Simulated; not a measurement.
## Do the potentials matter for GW? Ga2O3 (C2/m) at Γ

Aim: G0W0 levels of Ga2O3 (C2/m) at Γ with PAW set soft_1, hard PAW, norm-conserving and all-electron data.

Method: G0W0 on PBE, plane waves, several kinds of atomic data.

## (1) Starting point

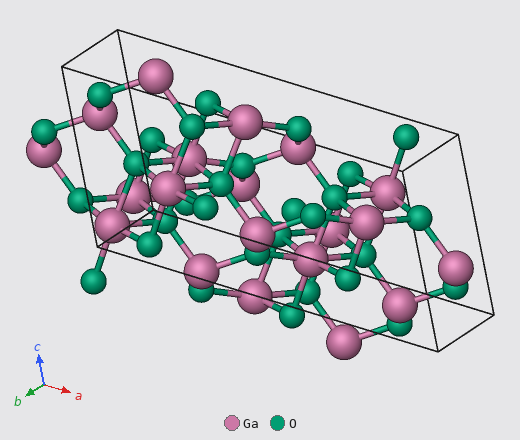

Start, viewed from a free direction; gallium pink, oxygen teal. 1×2×1 cells are drawn. This picture shows the conventional cell, with its axes. Some periodic images of atoms are drawn too.

The cell and positions come from the Crystallography Open Database and are kept as given unless a step says otherwise.

## (2) PAW set soft_1 data

Now the one-shot GW correction: screening in the RPA, then the self-energy of the levels asked for. This step takes PAW set soft_1 files.

This step: G0W0 on PBE, plane waves, PAW; PAW set soft_1.

input.yaml

```yaml
crystal:
  lattice:
    - [6.107, -1.51855, 0.0]
    - [6.107, 1.51855, 0.0]
    - [-1.3859888959, 0.0, 5.630008738]
  atoms:
    - { symbol: Ga, position: [0.0905, 0.0905, 0.7946] }
    - { symbol: Ga, position: [0.9095, 0.9095, 0.2054] }
    - { symbol: Ga, position: [0.65866, 0.65866, 0.31402] }
    - { symbol: Ga, position: [0.34134, 0.34134, 0.68598] }
    - { symbol: O, position: [0.1645, 0.1645, 0.1098] }
    - { symbol: O, position: [0.8355, 0.8355, 0.8902] }
    - { symbol: O, position: [0.1733, 0.1733, 0.5632] }
    - { symbol: O, position: [0.8267, 0.8267, 0.4368] }
    - { symbol: O, position: [0.4959, 0.4959, 0.2566] }
    - { symbol: O, position: [0.5041, 0.5041, 0.7434] }
kpoints:
  mp_grid: { grid: [4, 4, 2] }
hamiltonian:
  xc: pbe
  pseudopotentials: { kind: paw, paw: { folder: soft_1 } }
scf:
  occupations: { method: fixed }
gw:
  n_empty_bands: 435
  ecut_chi: 150.0
  qp_bands: [v6, c3]
  qp_kpoints: [[0, 0, 0]]
  screening: { model: contour_deformation }
```

Run with:

```console
$ dft run input.yaml --threads 2 --pin off --max-ram 73728MiB --backend cuda --events-out ev --progress --plain --runs-dir out --devices 1 --max-vram 13GiB
```

Numbers of over 12 decimals in the logs are rounded to 6 here.

The log of the run:

```text
GPUs: using 1 of 1 available (devices: 1).
Engine: dft, x86_64-unknown-linux-gnu
Pseudopotentials: kind: paw
Pseudopotential: Ga, paw, valence charge 13, recommended cutoff 420 eV (normal), soft_1/Ga.paw
Pseudopotential: O, paw, valence charge 6, recommended cutoff 420 eV (normal), soft_1/O.paw
Functional definition: PBE
  parameter kappa = 0.804
  parameter beta = 0.066725
  exchange = pbe_x(kappa = kappa, mu = beta*pi^2/3)
  correlation = pbe_c(beta = beta)
device memory: the entry about to start is reckoned to put 2.4 GiB on a device that reports 47.8 GiB free (of which the cap on the GPU budget leaves the run 13.0 GiB)
GPU FFT provider: cuFFT
GPU libraries: cuBLAS 13.8.2, cuFFT 12.4.0, cuSOLVER 12.3.4
Crystal: 10 atoms, lattice volume = 104.423 Å³
Basis set: ecut = 420 eV, 2037 PW (Γ)
Bands: 54, of which v1, the nominal top of the filled ones, is band 44 counted from 1 (43 counted from 0)
Symmetry: 4 space group operations
Space group: C2/m (ITA 12), of the structure as read, at distance tolerance 4.7e-5 Å
k-points: 14 of 32
Non-local potential: Ga, projectors of the file, l = 0: 2, l = 1: 2, l = 2: 3, l = 3: 1
Non-local potential: O, projectors of the file, l = 0: 2, l = 1: 2, l = 2: 1
PAW form: soft (Blöchl's): semilocal exchange-correlation on the pseudo side does not see the compensation charge
PAW one-centre angular grid: Ga, 590 points (default); XC on 64 Gauss nodes
PAW one-centre angular grid: O, 110 points (default); XC on 64 Gauss nodes
Initial density: superposition of atomic densities (chi_scale 0.1, normalization cell, long waves kept (reshape's long-wave potential 0.03 eV rms))
Initial wavefunctions: pseudopotential atomic-orbital guess
GPU buffer pool allocated for 81000 grid points (all kernels)
GPU transforms: local potential and band sums: pruned to the plane-wave sphere, on 45×45×40
Functional: x = pbe(κ = 0.804, μ = 0.219515), c = pbe(β = 0.066725)
SCF iter   1: F=—  HF=-18542.511315 eV  |F-HF|=—  |Δ(HF+E_count)|=         —  Δρ=1.23e-1  dr2=7.80e0  ethr=3.10e-3  ⟨swp⟩=4.1  Hψ=2170  notcnv=0  defer=88
preconditioner: auto → Resta (q_TF=auto, 2.652 Å⁻¹)  ε∞=4.2  [insulator: Δε(μ)=2.951 eV  Ē_g=18.930 eV  n_scr=34 (ndim 8)  ℏωp=34.1 eV  f_vac=0.000  ε∞_Penn≈4.2]
SCF iter   2: F=—  HF=-18540.526579 eV  |F-HF|=—  |Δ(HF+E_count)|=    1.98e0  Δρ=5.45e-2  dr2=1.47e0  ethr=3.10e-3  ⟨swp⟩=2.2  Hψ=1506  notcnv=0  defer=82
SCF iter   3: F=—  HF=-18540.011633 eV  |F-HF|=—  |Δ(HF+E_count)|=   5.15e-1  Δρ=1.63e-2  dr2=2.08e-1  ethr=1.67e-3  ⟨swp⟩=3.0  Hψ=1063  notcnv=0  defer=110
SCF iter   4: F=—  HF=-18539.961883 eV  |F-HF|=—  |Δ(HF+E_count)|=   4.98e-2  Δρ=4.90e-3  dr2=1.92e-2  ethr=2.36e-4  ⟨swp⟩=2.0  Hψ=1265  notcnv=0  defer=112
SCF iter   5: F=—  HF=-18539.974921 eV  |F-HF|=—  |Δ(HF+E_count)|=   1.30e-2  Δρ=2.56e-3  dr2=4.89e-3  ethr=2.19e-5  ⟨swp⟩=2.0  Hψ=1322  notcnv=0  defer=112
SCF iter   6: F=—  HF=-18539.977787 eV  |F-HF|=—  |Δ(HF+E_count)|=   2.87e-3  Δρ=3.72e-4  dr2=1.20e-4  ethr=5.56e-6  ⟨swp⟩=2.0  Hψ=1265  notcnv=0  defer=112
SCF iter   7: F=—  HF=-18539.978015 eV  |F-HF|=—  |Δ(HF+E_count)|=   2.28e-4  Δρ=2.99e-4  dr2=7.11e-5  ethr=1.37e-7  ⟨swp⟩=2.0  Hψ=1347  notcnv=0  defer=112
SCF iter   8: F=—  HF=-18539.978007 eV  |F-HF|=—  |Δ(HF+E_count)|=   7.28e-6  Δρ=8.38e-5  dr2=4.84e-6  ethr=8.08e-8  ⟨swp⟩=2.0  Hψ=1327  notcnv=0  defer=51
SCF iter   9: F=—  HF=-18539.978010 eV  |F-HF|=—  |Δ(HF+E_count)|=   2.44e-6  Δρ=1.61e-5  dr2=2.41e-7  ethr=5.50e-9  ⟨swp⟩=2.0  Hψ=1250  notcnv=0  defer=51
SCF iter  10: F=-18539.978010 eV  HF=-18539.978010 eV  |F-HF|=2.22e-8  |Δ(HF+E_count)|=   3.05e-7  Δρ=6.89e-6  dr2=3.73e-8  ethr=1.14e-10  ⟨swp⟩=9.9  Hψ=2751  notcnv=0
SCF 1 converged in 10 iterations: F = -18539.978010 eV  dr2 = 3.73e-8
[...]
device memory: the entry about to start is reckoned to put 3.0 GiB on a device that reports 46.9 GiB free (of which the cap on the GPU budget leaves the run 13.0 GiB)
NSCF: frozen V_eff on 14 k-points
[...]
device memory: the entry about to start is reckoned to put 3.3 GiB on a device that reports 46.9 GiB free (of which the cap on the GPU budget leaves the run 13.0 GiB)
NSCF: frozen V_eff on 14 k-points
G₀W₀ screening: q 1/14
[... further progress lines ...]
device memory: the entry about to start is reckoned to put 1.0 GiB on a device that reports 45.5 GiB free (of which the cap on the GPU budget leaves the run 13.0 GiB)
NSCF: frozen V_eff on 1 k-points
device memory: the entry about to start is reckoned to put 1.0 GiB on a device that reports 46.0 GiB free (of which the cap on the GPU budget leaves the run 13.0 GiB)
NSCF: frozen V_eff on 1 k-points
device memory: the entry about to start is reckoned to put 1.0 GiB on a device that reports 46.0 GiB free (of which the cap on the GPU budget leaves the run 13.0 GiB)
NSCF: frozen V_eff on 1 k-points
SCF converged after 10 iterations
Free energy (F): -18539.978010 eV
Harris-Foulkes:  -18539.978010 eV  (|F-HF|=2.22e-8)
Internal energy: -18539.978010 eV  (E = F + TS)
E sigma→0 (E₀):  -18539.978010 eV
Fermi energy:    8.186483 eV
--- Per-component energies (eV) ---
  E_band       = -91.816669
  E_kinetic    = 1466.585525
  E_local      = -6976.535666  (includes V_loc(G=0)·N_el)
  E_nonlocal   = -31.222447
  E_hartree    = 4087.365049
  E_xc         = -677.996845
  E_vxc        = -767.403727  (∫ρ·V_xc dr)
  E_paw        = -8983.403685  (= ΣΔE_a)
  E_vpaw       = -1957.973372  (= ΣTr[D̂ρ^β])
  E_aug_tail   = 0.003648  (compensation charges beyond the density's cutoff)
  E_ewald      = -7424.773589
  E_smearing   = -0.000000  (= −TS)
  E_closure    = 0.000000  (closes the sum)
  Σ components = -18539.978010   (vs F -18539.978010, Δ=0.00e0)
--- Band table (eV; the first three rows and the last of 14) ---
  k-point 0: bands = [... 40 lower, 7.5405, 7.7207, 7.9109, 8.1725, 10.6297, 13.9389, 14.9695, 15.0014, ... 6 higher]
  k-point 1: bands = [... 40 lower, 7.5428, 7.5711, 7.7043, 7.8919, 13.0033, 13.1323, 14.9676, 15.4654, ... 6 higher]
  k-point 2: bands = [... 40 lower, 7.1534, 7.4585, 7.6701, 8.1454, 12.9652, 14.5389, 15.2025, 16.2484, ... 6 higher]
  k-point 13: bands = [... 40 lower, 7.5662, 7.5969, 7.6035, 8.1865, 13.4205, 13.5502, 14.4875, 14.7829, ... 6 higher]
--- G₀W₀: contour deformation, 6 samples at zero and on the imaginary axis and 1 off it, 32 q-points, 435 empty bands' worth ---
  eigenvalues of the whole cell's RPA ε∞ on this k-mesh (on a slab, of 1 + 4πα/V) = 3.9526, 4.1757, 4.4077; static W/v taken at q = 0 is 0.230816
    ik  band        ε_KS         Σx   Σc(E_QP)       V_xc       Z   E_QP_lin       E_QP  E_QP is
     0    39      7.2351   -27.5971     4.4394   -22.1842  0.7672     6.2472     6.2616  root
     0    40      7.5228   -28.2297     4.6402   -22.6226  0.7648     6.5417     6.5559  root
     0    41      7.5405   -27.7804     4.6916   -22.1683  0.7631     6.6074     6.6201  root
     0    42      7.7207   -27.2269     4.8639   -21.3814  0.7605     6.7237     6.7392  root
     0    43      7.9109   -27.1887     4.6531   -21.6053  0.7624     6.9674     6.9806  root
     0    44      8.1725   -27.8464     4.9029   -21.9704  0.7637     7.1850     7.1994  root
     0    45     10.6297   -12.2479    -3.6523   -16.7068  0.8263    11.4417    11.4362  root
     0    46     13.9389   -11.6480    -4.3961   -17.1481  0.8107    15.0592    15.0430  root
     0    47     14.9695    -9.7947    -4.3547   -15.0276  0.8195    15.8575    15.8477  root
```

Elapsed: 15 s, on 1 × NVIDIA H100 80GB HBM3 (shared by 6 runs) with 2 threads of AMD EPYC 7R13 (Zen 3), shared host; peak memory 1.5 GiB.

This step gave:

* bands summed: 479
* RPA ε∞ on this mesh (eigenvalues): 3.953, 4.176, 4.408
* plane waves in the screening matrix: 435
* q-points in the mesh: 32
* least direct G0W0 gap on the computed points: 4.237 eV

## (3) Hard PAW data

This step: G0W0 on PBE, plane waves, PAW.

Changes to input.yaml since step 2:

```diff
@@ -20,3 +20,3 @@
   xc: pbe
-  pseudopotentials: { kind: paw, paw: { folder: soft_1 } }
+  pseudopotentials: { kind: paw, source: dft }
 scf:
```

The log of the run:

```text
GPUs: using 1 of 1 available (devices: 1).
[...]
GPU FFT provider: cuFFT
GPU libraries: cuBLAS 13.8.2, cuFFT 12.4.0, cuSOLVER 12.3.4
Crystal: 10 atoms, lattice volume = 104.423 Å³
Basis set: ecut = 1020 eV, 7707 PW (Γ)
Bands: 72, of which v1, the nominal top of the filled ones, is band 60 counted from 1 (59 counted from 0)
[... 1 set-up line left out ...]
[...]
k-points: 14 of 32
[...]
GPU buffer pool allocated for 405000 grid points (all kernels)
[...]
SCF iter   1: F=—  HF=-37067.109335 eV  |F-HF|=—  |Δ(HF+E_count)|=         —  Δρ=1.50e-1  dr2=1.02e1  ethr=3.10e-3  ⟨swp⟩=5.0  Hψ=3771  notcnv=0  defer=139
[...]
SCF iter  11: F=-37063.887557 eV  HF=-37063.887557 eV  |F-HF|=2.81e-9  |Δ(HF+E_count)|=   1.35e-8  Δρ=1.76e-6  dr2=1.68e-9  ethr=8.33e-11  ⟨swp⟩=3.1  Hψ=2115  notcnv=0
SCF 1 converged in 11 iterations: F = -37063.887557 eV  dr2 = 1.68e-9
[...]
NSCF: frozen V_eff on 14 k-points
[...]
G₀W₀ screening: q 1/14
[... further progress lines ...]
[...]
SCF converged after 11 iterations
Free energy (F): -37063.887557 eV
[...]
Internal energy: -37063.887557 eV  (E = F + TS)
E sigma→0 (E₀):  -37063.887557 eV
Fermi energy:    9.446024 eV
[...]
--- Band table (eV; the first three rows and the last of 14) ---
  k-point 0: bands = [... 56 lower, 8.7985, 8.9797, 9.1693, 9.4315, 11.8937, 15.1982, 16.2229, 16.2603, ... 8 higher]
  k-point 1: bands = [... 56 lower, 8.8026, 8.8291, 8.9601, 9.1501, 14.2659, 14.3955, 16.2287, 16.7231, ... 8 higher]
  k-point 2: bands = [... 56 lower, 8.4106, 8.7173, 8.9286, 9.4044, 14.2281, 15.7974, 16.4615, 17.5077, ... 8 higher]
  k-point 13: bands = [... 56 lower, 8.8229, 8.8530, 8.8623, 9.4460, 14.6828, 14.8128, 15.7502, 16.0421, ... 8 higher]
[...]
0    55      8.4918   -27.5980     4.4186   -22.1847  0.7675     7.4822     7.4971  root
     0    56      8.7788   -28.2223     4.6221   -22.6138  0.7651     7.7778     7.7925  root
     0    57      8.7985   -27.7686     4.6668   -22.1555  0.7634     7.8389     7.8523  root
     0    58      8.9797   -27.2186     4.8359   -21.3695  0.7607     7.9501     7.9665  root
     0    59      9.1693   -27.1841     4.6252   -21.5973  0.7626     8.1938     8.2078  root
     0    60      9.4315   -27.8404     4.8730   -21.9613  0.7640     8.4101     8.4254  root
     0    61     11.8937   -12.2362    -3.6646   -16.7010  0.8266    12.6993    12.6939  root
     0    62     15.1982   -11.6249    -4.4198   -17.1303  0.8108    16.2991    16.2839  root
     0    63     16.2229    -9.7713    -4.3663   -15.0061  0.8199    17.1009    17.0915  root
```

It took 34 s on 1 × NVIDIA H100 80GB HBM3 (shared by 6 runs) with 2 threads; peak memory 2.3 GiB; 54 s of CPU time.

This step gave:

| Property | Result |
| --- | --- |
| bands summed | 495 |
| RPA ε∞ on this mesh (eigenvalues) | 3.954, 4.178, 4.408 |
| plane waves in the screening matrix | 435 |
| q-points in the mesh | 32 |
| least direct G0W0 gap on the computed points | 4.269 eV |

## (4) Norm-conserving data

This step: G0W0 on PBE, plane waves, norm-conserving pseudopotentials.

Changes to input.yaml since step 3:

```diff
@@ -20,3 +20,3 @@
   xc: pbe
-  pseudopotentials: { kind: paw, source: dft }
+  pseudopotentials: { kind: nc }
 scf:
```

The log of the run:

```text
GPUs: using 1 of 1 available (devices: 1).
[...]
GPU FFT provider: cuFFT
GPU libraries: cuBLAS 13.8.2, cuFFT 12.4.0, cuSOLVER 12.3.4
Crystal: 10 atoms, lattice volume = 104.423 Å³
Basis set: ecut = 1240 eV, 10329 PW (Γ)
Bands: 54, of which v1, the nominal top of the filled ones, is band 44 counted from 1 (43 counted from 0)
[... 1 set-up line left out ...]
[...]
k-points: 14 of 32
[...]
0    42      8.5762   -27.2083     4.8410   -21.3485  0.7604     7.5407     7.5575  root
     0    43      8.7638   -27.1826     4.6309   -21.5831  0.7623     7.7810     7.7953  root
     0    44      9.0259   -27.8420     4.8780   -21.9509  0.7637     7.9971     8.0128  root
     0    45     11.4927   -12.2396    -3.6690   -16.7250  0.8265    12.3148    12.3091  root
     0    46     14.7826   -11.6447    -4.4216   -17.1634  0.8108    15.8955    15.8797  root
     0    47     15.8092    -9.7923    -4.3772   -15.0397  0.8197    16.6889    16.6793  root
[key lines of the parts left out:]
SCF converged after 9 iterations
Free energy (F): -11112.363053 eV
Fermi energy:    9.043223 eV
```

Run time: 35 s. Hardware: 1 × NVIDIA H100 80GB HBM3 (shared by 6 runs) with 2 threads; peak memory 2.4 GiB; 52 s of CPU time.

Numbers from this step:

```yaml
bands_summed: 479
rpa_eps_infinity_on_this_mesh_eigenvalues: 3.943, 4.166, 4.393
plane_waves_in_the_screening_matrix: 435
least_direct_g0w0_gap_on_the_computed_points: 4.296 eV
```

## (5) All-electron data

This step: G0W0 on PBE, plane waves, all-electron datasets made for the crystal.

Changes to input.yaml since step 4:

```diff
@@ -20,3 +20,3 @@
   xc: pbe
-  pseudopotentials: { kind: nc }
+  pseudopotentials: { kind: all_electron }
 scf:
```

The log of the run:

```text
GPUs: using 1 of 1 available (devices: 1).
[...]
GPU FFT provider: cuFFT
GPU libraries: cuBLAS 13.8.2, cuFFT 12.4.0, cuSOLVER 12.3.4
Crystal: 10 atoms, lattice volume = 104.423 Å³
Basis set: ecut = 2700 eV, 33271 PW (Γ), exchange–correlation on 216×216×200 points (8 copies of the dense FFT grid, shifted against one another)
Bands: 104, of which v1, the nominal top of the filled ones, is band 86 counted from 1 (85 counted from 0)
[...]
0    84     10.7981   -27.2147     4.8357   -21.3679  0.7607     9.7708     9.7870  root
     0    85     10.9876   -27.1804     4.6249   -21.5962  0.7627    10.0145    10.0284  root
     0    86     11.2501   -27.8363     4.8730   -21.9592  0.7640    10.2309    10.2461  root
     0    87     13.7122   -12.2413    -3.6668   -16.7067  0.8266    14.5162    14.5108  root
     0    88     17.0167   -11.6264    -4.4220   -17.1337  0.8108    18.1170    18.1019  root
     0    89     18.0406    -9.7709    -4.3682   -15.0083  0.8199    18.9193    18.9098  root
[key lines of the parts left out:]
SCF converged after 11 iterations
Free energy (F): -223892.902577 eV
Fermi energy:    11.264504 eV
```

Wall time 1.8 min (1 × NVIDIA H100 80GB HBM3 (shared by 6 runs) with 2 threads); peak memory 6.2 GiB.

Numbers from this step:

- bands summed: 521
- RPA ε∞ on this mesh (eigenvalues): 3.954, 4.179, 4.409
- plane waves in the screening matrix: 435
- least direct G0W0 gap on the computed points: 4.265 eV

## (6) The levels at Γ

PBE levels at Γ, in eV from the top filled level at Γ, which need not be the valence top:

| band | PAW set soft_1 | hard PAW | norm-conserving | all-electron |
| --- | --- | --- | --- | --- |
| v6 | -0.937 | -0.940 | -0.953 | -0.940 |
| v5 | -0.650 | -0.653 | -0.658 | -0.653 |
| v4 | -0.632 | -0.633 | -0.627 | -0.633 |
| v3 | -0.452 | -0.452 | -0.450 | -0.452 |
| v2 | -0.262 | -0.262 | -0.262 | -0.262 |
| v1 | 0.000 | 0.000 | 0.000 | 0.000 |
| c1 | 2.457 | 2.462 | 2.467 | 2.462 |
| c2 | 5.766 | 5.767 | 5.757 | 5.767 |
| c3 | 6.797 | 6.791 | 6.783 | 6.791 |

G0W0 levels at Γ, in eV from the top filled level at Γ, which need not be the valence top:

| band | PAW set soft_1 | hard PAW | norm-conserving | all-electron |
| --- | --- | --- | --- | --- |
| v6 | -0.938 | -0.928 | -0.953 | -0.927 |
| v5 | -0.643 | -0.633 | -0.654 | -0.632 |
| v4 | -0.579 | -0.573 | -0.573 | -0.572 |
| v3 | -0.460 | -0.459 | -0.455 | -0.459 |
| v2 | -0.219 | -0.218 | -0.218 | -0.218 |
| v1 | 0.000 | 0.000 | 0.000 | 0.000 |
| c1 | 4.237 | 4.268 | 4.296 | 4.265 |
| c2 | 7.844 | 7.858 | 7.867 | 7.856 |
| c3 | 8.648 | 8.666 | 8.667 | 8.664 |

Times are wall times on 1 × NVIDIA H100 80GB HBM3 (shared by 6 runs) with 2 threads of AMD EPYC 7R13 (Zen 3), shared host, good to a factor of about two.

| data | cutoff (eV) | plane waves | electrons | time | host memory (GiB) |
| --- | --- | --- | --- | --- | --- |
| PAW set soft_1 | 420 | 2037 | 88.0 | 15 s | 1.5 |
| hard PAW | 1020 | 7707 | 120.0 | 34 s | 2.3 |
| norm-conserving | 1240 | 10329 | 88.0 | 35 s | 2.4 |
| all-electron | 2700 | 33271 | 172.0 | 1.8 min | 6.2 |

## (7) Results

- PAW set soft_1: direct gap at Γ 4.24 eV (start 2.46 eV)
- hard PAW: direct gap at Γ 4.27 eV (start 2.46 eV)
- norm-conserving: direct gap at Γ 4.30 eV (start 2.47 eV)
- all-electron: direct gap at Γ 4.26 eV (start 2.46 eV)
- settings: 4×4×2 mesh, 435 empty bands, screening to 150 eV

**Reading.** Against the all-electron run, the direct G0W0 gap at Γ differs by −0.03 eV (PAW set soft_1), +0.004 eV (hard PAW) and +0.03 eV (norm-conserving), and the starting gap by −0.005, +0.0001 and +0.005 eV. The largest difference in any level is +0.03 eV, for c1 on norm-conserving data. All runs share mesh, empty bands and screening cutoff, which are modest; harder data converge more slowly in bands, so part of the differences is basis error. The many-body steps are scalar-relativistic: spin-orbit coupling is not in them.

[Paths, hosts, dates, memory and timing lines, banners, echoed tables and standing remarks are left out of the program output.]

[Logs are printed without paths, hosts, clocks, repeated set-up lines and the standing remarks that a program may print on its own settings, such as how far it seeks lower states.]

[Runs of the session that timed out or met a known fault of the program may be left out.]

[Cells called generated may have been cut or substituted from an entry of the Crystallography Open Database or the Materials Project.]

[Hosts, paths, dates, database ids (printed as entryN), source tags and the programs' standing remarks are cut or masked in the printed files.]
